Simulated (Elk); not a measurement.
# Collinear magnetic orders of EuCo2Pb2 with Elk, part 2 of 3

A self-consistent run ends on one state, which hangs on the start. Several orders of EuCo2Pb2 are started in Elk and their energies compared.

Elk 11.2.3 (patched build); LDA (Perdew-Wang); all-electron APW+lo, Dirac cores, scalar-relativistic bands.

So far. Step 2 (Run 1 (ferro +++)): After 30 cycles the largest moment stands at 6.71 μB.

**3. Order 2, typed as ferri +--**

An opposed order shows whether the pairs that it reverses prefer unlike signs.

The input, elk.in:

```
tasks
  0

xctype
  3

rgkmax
  7.0

nempty
  3

swidth
  0.005

reducebf
  0.6

epsengy
  1e-05

maxscl
  100

lmaxi
  2

lmaxapw
  6

lmaxo
  4

spinpol
  .true.

sppath
  './'

avec
  -4.01480252026 4.01480252026 10.11838546649
  4.01480252026 -4.01480252026 10.11838546649
  4.01480252026 4.01480252026 -10.11838546649

atoms
  3
  'Eu.in'
  1
  0.0000000000 0.0000000000 0.0000000000   0.000000 0.000000 -0.500000
  'Pb.in'
  2
  0.3731859200 0.3731859200 0.0000000000   0.000000 0.000000 0.000000
  0.6268140800 0.6268140800 0.0000000000   0.000000 0.000000 0.000000
  'Co.in'
  2
  0.7500000000 0.2500000000 0.5000000000   0.000000 0.000000 0.200000
  0.2500000000 0.7500000000 0.5000000000   0.000000 0.000000 0.200000

ngridk
  6 6 6
```

The run is started by

```sh
$ OMP_NUM_THREADS=2 elk
```

Numbers of over 12 decimals in the logs are rounded to 6 here.

Log:

```text
Warning(init1): few empty states an atom for a second variation :    3.000000000
 they are its basis, with spin, DFT+U, afieldc (12 by default), in Hartree-Fock and RDMFT; 30 and more for pressures
Warning(gndstate): core states of species 2 leak from the muffin-tin :   0.7826522265E-02
Warning(gndstate): core states of species 3 leak from the muffin-tin :   0.9937447223E-03

--- INFO.OUT ---
┌─────────────────────────┐
│ Elk code version 11.2.3 │
└─────────────────────────┘

All units are atomic (Hartree, Bohr, etc.)

┌─────────────────────────────────────────────────┐
│ Ground-state run starting from atomic densities │
└─────────────────────────────────────────────────┘

Lattice vectors :
  -4.014802520       4.014802520       10.11838547
   4.014802520      -4.014802520       10.11838547
   4.014802520       4.014802520      -10.11838547

Species : 1 (Eu)
 parameters loaded from : Eu.in
 name : europium
 nuclear charge    :   -63.00000000
 electronic charge :    63.00000000
 atomic mass :    277013.4259
 muffin-tin radius :    2.800000000
 number of radial points in muffin-tin :    697
 inner part over the whole radius :   0.9899008687E-02
 number on inner part of muffin-tin    :    499
 approximate nuclear radius :   0.9548609764E-04
 number of mesh points to nuclear radius :    256
 atomic positions (lattice), magnetic fields (Cartesian) :
  1 :   0.00000000  0.00000000  0.00000000    0.00000000  0.00000000 -0.50000000

Species : 2 (Pb)
 parameters loaded from : Pb.in
 name : lead
 nuclear charge    :   -82.00000000
 electronic charge :    82.00000000
 atomic mass :    377702.4943
 muffin-tin radius :    2.404753578
 number of radial points in muffin-tin :    697
 inner part over the whole radius :   0.9956569530E-02
 number on inner part of muffin-tin    :    499
 approximate nuclear radius :   0.1047603524E-03
 number of mesh points to nuclear radius :    266
 atomic positions (lattice), magnetic fields (Cartesian) :
  1 :   0.37318592  0.37318592  0.00000000    0.00000000  0.00000000  0.00000000
  2 :  -0.37318592 -0.37318592  0.00000000    0.00000000  0.00000000  0.00000000

Species : 3 (Co)
 parameters loaded from : Co.in
 name : cobalt
 nuclear charge    :   -27.00000000
 electronic charge :    27.00000000
 atomic mass :    107428.6517
 muffin-tin radius :    2.271039067
 number of radial points in muffin-tin :    497
 inner part over the whole radius :   0.9847108466E-02
 number on inner part of muffin-tin    :    350
 approximate nuclear radius :   0.7243775530E-04
 number of mesh points to nuclear radius :    168
 atomic positions (lattice), magnetic fields (Cartesian) :
  1 :  -0.25000000  0.25000000  0.50000000    0.00000000  0.00000000  0.20000000
  2 :   0.25000000 -0.25000000  0.50000000    0.00000000  0.00000000  0.20000000

Total number of atoms per unit cell :    5
Total muffin-tin volume :    306.5813887
 ratio of muffin-tin to unit cell volume :   0.4699440978

Spin treatment :
 spin-polarised
 global magnetic field (Cartesian) :    0.000000000       0.000000000       0.000000000
 collinear magnetisation in z-direction

Number of Bravais lattice symmetries :   16
Number of crystal symmetries         :   16
Crystal has inversion symmetry
Real symmetric eigensolver will be used

k-point grid :      6     6     6
k-point offset :    0.000000000       0.000000000       0.000000000
k-point set is reduced with full crystal symmetry group
Total number of k-points :       30

Muffin-tin radius times maximum |G+k| :    7.000000000
 using average radius
Maximum |G+k| for APW functions       :    2.880282627
Maximum (1/2)|G+k|²                   :    4.148014006
Maximum |G| for potential and density :    12.00000000
Constant for pseudocharge density :    8
 order of it for each species :   13  13  13
 order of it for pair densities of each species (exact exchange by exxq0 0: 13) :   13   9   8
Radial integration step length :    1

G-vector grid sizes :     45    45    45
Number of G-vectors :    19035

Maximum angular momentum used for
 APW functions            :    6
 outer part of muffin-tin :    4
 inner part of muffin-tin :    2

Number of empty states         :     15
Total number of valence states :    106
Total number of core states    :    206

Third-order local-orbitals added for an l without core states : T
Total number of local-orbitals :    108

Exchange-correlation functional :      3     0     0
 Perdew-Wang/Ceperley-Alder, Phys. Rev. B 45, 13244 (1992)
 gradient requirement :    0
 local density approximation (LDA)

Smearing type :    3
 Fermi-Dirac
Smearing width :   0.5000000000E-02
Effective electronic temperature (K) :    1578.875124

Mixing type :    3
 Broyden mixing, J. Phys. A: Math. Gen. 17, L317 (1984)

Kohn-Sham potential initialised from atomic data

┌──────────────────────────────┐
│ Self-consistent loop started │
└──────────────────────────────┘

┌─────────────────┐
│ Loop number : 1 │
└─────────────────┘

Energies :
 Fermi                       :     0.266685
 sum of occupied eigenvalues :     -34152.345119646
 electron kinetic            :      63240.007307158
 core electron kinetic       :      62590.109040861
 Coulomb                     :     -117583.12055478
 Coulomb potential           :     -96072.553624403
 nuclear-nuclear             :     -4903.6092196837
 electron-nuclear            :     -129394.05808478
 Hartree                     :      16714.546749687
 Madelung                    :     -69546.843742579
 xc potential                :     -1319.6855686541
 xc effective B-field        :    -0.22160765401541E-01
 external B-field            :      0.000000
 exchange                    :     -1076.9442130798
 correlation                 :     -28.137925241080
 electron entropic           :    -0.16829573010974E-01
 total energy                :     -55448.212215516
 (external B-field energy excluded from total)

Density of states at Fermi energy :    206.9321331
 (states/Hartree/unit cell)

Estimated indirect band gap :   0.1016630922E-02
 from k-point 15 to k-point 15
Estimated direct band gap   :   0.1016630922E-02
 at k-point 15

Charges :
 core                        :    206.0000000
 valence                     :    75.00000000
 interstitial                :    9.515219069
 muffin-tins (core leakage)
  species : 1 (Eu)
   atom 1                    :    55.88112710     (  0.1545268637E-04)
  species : 2 (Pb)
   atom 1                    :    79.76256341     (  0.8437534666E-02)
   atom 2                    :    79.76256341     (  0.8437534666E-02)
  species : 3 (Co)
   atom 1                    :    28.03926350     (  0.9661284477E-03)
   atom 2                    :    28.03926350     (  0.9661284477E-03)
 total in muffin-tins        :    271.4847809
 total calculated charge     :    280.9713693
 total charge                :    281.0000000
 error                       :   0.2863074273E-01

Moments :
 interstitial                :   0.1817971456
 muffin-tins
  species : 1 (Eu)
   atom 1                    :    1.301474212
  species : 2 (Pb)
   atom 1                    :  -0.1665850364E-01
   atom 2                    :  -0.1665850364E-01
  species : 3 (Co)
   atom 1                    :  -0.2026002811
   atom 2                    :  -0.2026002811
 total in muffin-tins        :   0.8629566428
 total moment                :    1.044753788

[... earlier loops left out ...]

┌──────────────────┐
│ Loop number : 32 │
└──────────────────┘

Energies :
 Fermi                       :     0.308159
 sum of occupied eigenvalues :     -34133.348046196
 electron kinetic            :      63311.550724550
 core electron kinetic       :      62593.911250857
 Coulomb                     :     -117664.62214054
 Coulomb potential           :     -95973.027062204
 nuclear-nuclear             :     -4903.6092196837
 electron-nuclear            :     -129656.55682656
 Hartree                     :      16895.543905706
 Madelung                    :     -69678.108609438
 xc potential                :     -1471.3248665473
 xc effective B-field        :    -0.546842
 external B-field            :      0.000000
 exchange                    :     -1080.8623180117
 correlation                 :     -28.188055742193
 electron entropic           :    -0.12547062007590E-01
 total energy                :     -55462.134336806
 (external B-field energy excluded from total)

Density of states at Fermi energy :    138.5407776
 (states/Hartree/unit cell)

Estimated indirect band gap :   0.1352970376E-02
 from k-point 12 to k-point 22
Estimated direct band gap   :   0.2470806004E-02
 at k-point 18

Charges :
 core                        :    206.0000000
 valence                     :    75.00000000
 interstitial                :    8.547960384
 muffin-tins (core leakage)
  species : 1 (Eu)
   atom 1                    :    61.15443634     (  0.1336456218E-04)
  species : 2 (Pb)
   atom 1                    :    79.66099999     (  0.7826522265E-02)
   atom 2                    :    79.66099999     (  0.7826522265E-02)
  species : 3 (Co)
   atom 1                    :    25.98780165     (  0.9937447223E-03)
   atom 2                    :    25.98780165     (  0.9937447223E-03)
 total in muffin-tins        :    272.4520396
 total calculated charge     :    280.9748913
 total charge                :    281.0000000
 error                       :   0.2510870885E-01

Moments :
 interstitial                :   0.2483928482
 muffin-tins
  species : 1 (Eu)
   atom 1                    :    6.708641392
  species : 2 (Pb)
   atom 1                    :   0.3215150675E-02
   atom 2                    :   0.3215150675E-02
  species : 3 (Co)
   atom 1                    :  -0.1748194069E-01
   atom 2                    :  -0.1748194069E-01
 total in muffin-tins        :    6.680107812
 total moment                :    6.928500660

┌──────────────────────────────┐
│ Self-consistent loop stopped │
└──────────────────────────────┘

Warning : core states of species 2 leak from the muffin-tin :   0.7826522265E-02

Warning : core states of species 3 leak from the muffin-tin :   0.9937447223E-03

Wrote STATE.OUT
```

It took 4.2 min on 2 threads of Intel Xeon Platinum 8488C (Sapphire Rapids), shared host; peak memory 0.17 GiB; 8.2 min of CPU time.

Spin moment in the muffin-tin sphere by atom:

```tsv
atom	spin moment in the muffin-tin sphere (μB)
Eu1	6.71
Pb2	0.00
Pb3	0.00
Co4	-0.02
Co5	-0.02
```

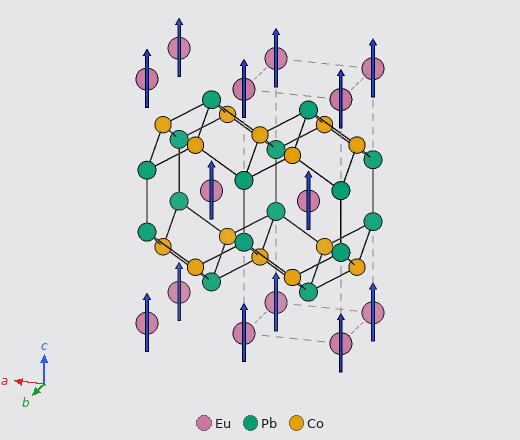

Spin moment in the muffin-tin sphere as arrows, the longest 6.71 μB. Up and down stand for the sign. Arrows give size and sign along the axis of quantisation, drawn up and down the page. 2×1×1 conventional cells are drawn. Some periodic images of atoms are drawn too.

This step gave:

| Quantity | Value |
| --- | --- |
| density of states at the Fermi level | 5.091 states/eV/cell |
| moment between the spheres | 0.2484 μB |
| magnetization | 6.929 μB |
| final state | ferromagnetic |

The moments seeded on 2 Co atoms fell under 0.15 μB.

It lies level with the first start, and its largest moment is 6.71 μB against 6.71 μB.

**4. Order 3, typed as ferri ++-**

An opposed order shows whether the pairs that it reverses prefer unlike signs.

Edit elk.in of step 3 so:

```diff
@@ -55,3 +55,3 @@
   2
-  0.7500000000 0.2500000000 0.5000000000   0.000000 0.000000 0.200000
+  0.7500000000 0.2500000000 0.5000000000   0.000000 0.000000 -0.200000
   0.2500000000 0.7500000000 0.5000000000   0.000000 0.000000 0.200000
```

The run is started by

```sh
$ OMP_NUM_THREADS=2 elk
```

Log:

```text
Warning(init1): few empty states an atom for a second variation :    3.000000000
 they are its basis, with spin, DFT+U, afieldc (12 by default), in Hartree-Fock and RDMFT; 30 and more for pressures
Warning(gndstate): core states of species 2 leak from the muffin-tin :   0.7826530363E-02
Warning(gndstate): core states of species 3 leak from the muffin-tin :   0.9937565759E-03

--- INFO.OUT ---
┌─────────────────────────┐
│ Elk code version 11.2.3 │
└─────────────────────────┘

All units are atomic (Hartree, Bohr, etc.)

[...]
atom 1                    :    6.708715768
  species : 2 (Pb)
   atom 1                    :   0.3213454266E-02
   atom 2                    :   0.3213454266E-02
  species : 3 (Co)
   atom 1                    :  -0.1724427139E-01
   atom 2                    :  -0.1733754675E-01
 total in muffin-tins        :    6.680560859
 total moment                :    6.928985102

┌──────────────────────────────┐
│ Self-consistent loop stopped │
└──────────────────────────────┘

Warning : core states of species 2 leak from the muffin-tin :   0.7826530363E-02

Warning : core states of species 3 leak from the muffin-tin :   0.9937565759E-03

Wrote STATE.OUT

[key lines of the parts left out:]
total energy                :     -55462.134333162
```

Wall time 5 min (2 threads); peak memory 0.18 GiB.

Spin moment in the muffin-tin sphere by atom:

```tsv
atom	spin moment in the muffin-tin sphere (μB)
Eu1	6.71
Pb2	0.00
Pb3	0.00
Co4	-0.02
Co5	-0.02
```

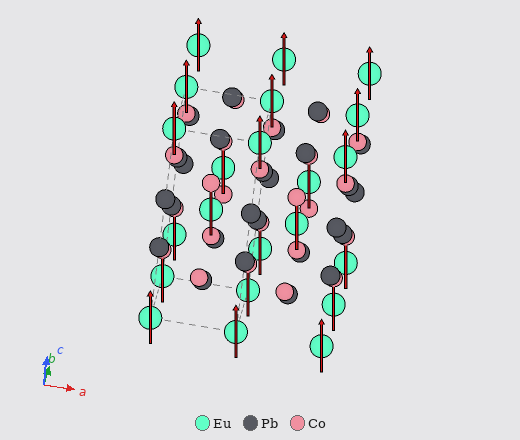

Spin moment in the muffin-tin sphere as arrows, the longest 6.71 μB. Up and down stand for the sign. Arrows give size and sign along the axis of quantisation, drawn up and down the page. 2×2×1 conventional cells are drawn. Some periodic images of atoms are drawn too.

This step gave:

| Quantity | Value |
| --- | --- |
| density of states at the Fermi level | 5.094 states/eV/cell |
| moment between the spheres | 0.2484 μB |
| magnetization | 6.929 μB |
| final state | ferromagnetic |

The moments seeded on 2 Co atoms fell under 0.15 μB.

It lies level with the first start, and its largest moment is 6.71 μB against 6.71 μB.

**5. Start 4: no spin polarisation**

A run without seeds gives the energy of the state without moments.

The input, elk.in:

```
tasks
  0

xctype
  3

rgkmax
  7.0

nempty
  3

swidth
  0.005

epsengy
  1e-05

maxscl
  100

lmaxi
  2

lmaxapw
  6

lmaxo
  4

sppath
  './'

avec
  -4.01480252026 4.01480252026 10.11838546649
  4.01480252026 -4.01480252026 10.11838546649
  4.01480252026 4.01480252026 -10.11838546649

atoms
  3
  'Eu.in'
  1
  0.0000000000 0.0000000000 0.0000000000   0.000000 0.000000 0.000000
  'Pb.in'
  2
  0.3731859200 0.3731859200 0.0000000000   0.000000 0.000000 0.000000
  0.6268140800 0.6268140800 0.0000000000   0.000000 0.000000 0.000000
  'Co.in'
  2
  0.7500000000 0.2500000000 0.5000000000   0.000000 0.000000 0.000000
  0.2500000000 0.7500000000 0.5000000000   0.000000 0.000000 0.000000

ngridk
  6 6 6
```

The run is started by

```sh
$ OMP_NUM_THREADS=2 elk
```

Log:

```text
Warning(gndstate): core states of species 2 leak from the muffin-tin :   0.7825350084E-02
Warning(gndstate): core states of species 3 leak from the muffin-tin :   0.9933534572E-03

--- INFO.OUT ---
┌─────────────────────────┐
│ Elk code version 11.2.3 │
└─────────────────────────┘

All units are atomic (Hartree, Bohr, etc.)

┌─────────────────────────────────────────────────┐
│ Ground-state run starting from atomic densities │
└─────────────────────────────────────────────────┘

Lattice vectors :
[...]
species : 3 (Co)
   atom 1                    :    25.98553795     (  0.9933534572E-03)
   atom 2                    :    25.98553795     (  0.9933534572E-03)
 total in muffin-tins        :    272.3548097
 total calculated charge     :    280.9728314
 total charge                :    281.0000000
 error                       :   0.2716859540E-01

┌──────────────────────────────┐
│ Self-consistent loop stopped │
└──────────────────────────────┘

Warning : core states of species 2 leak from the muffin-tin :   0.7825350084E-02

Warning : core states of species 3 leak from the muffin-tin :   0.9933534572E-03

Wrote STATE.OUT

[key lines of the parts left out:]
total energy                :     -55461.923984959
```

The job ended after 49 s (2 threads; peak memory 0.1 GiB).

Numbers from this step:

| Quantity | Value |
| --- | --- |
| density of states at the Fermi level | 27.02 states/eV/cell |
| final state | non-magnetic (no spin polarisation) |

It lies 1908 meV a seeded atom over the first start.

[end of part 2 of 3]

[Logs and program files are shortened in this print: banners, set-up blocks, solver, clock and traceback lines can be left out without a mark of their own.]

[Logs are printed without paths, hosts, clocks, repeated set-up lines and the standing remarks that a program may print on its own settings, such as how far it seeks lower states.]

[Hosts, paths, dates, database ids (printed as entryN), source tags and the programs' standing remarks are cut or masked in the printed files.]

[Where a cell is said to come from a database of computed structures, the database is the Materials Project.]
